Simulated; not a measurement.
# Magnetic order in a calculation of EuBr₂

EuBr₂ in the tetragonal space group P4₂/mnm. Collinear spins, PBEsol+U. Arrows show the moments; their direction in space is only a way to draw them. Other atoms are drawn small. Thin lines mark a cell that repeats in the calculation.

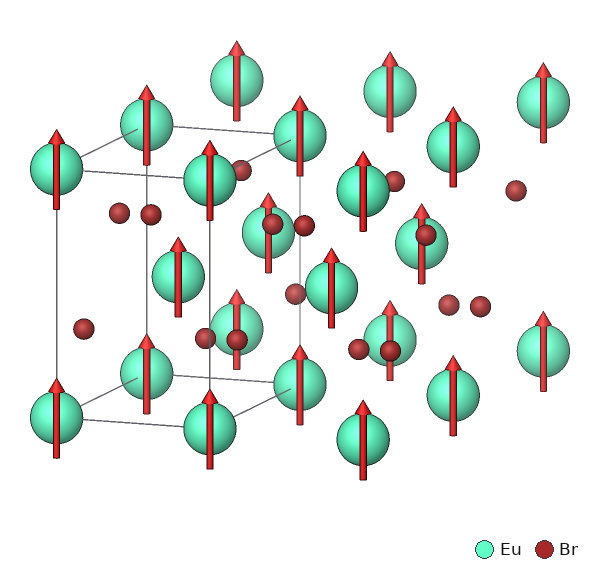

The Eu atoms carry 6.90 μB each, as the program attributes them to the atoms. All Eu moments point the same way: the order is ferromagnetic. One run doesn't tell whether another order has a lower energy.

Cost of the run (SCF, PBEsol+U, spin-polarised, EuBr2, 6 atoms, k-mesh 6×6×8, cutoff 420 eV): 48 s of wall time on 4 threads of Arm Neoverse V1, shared host.
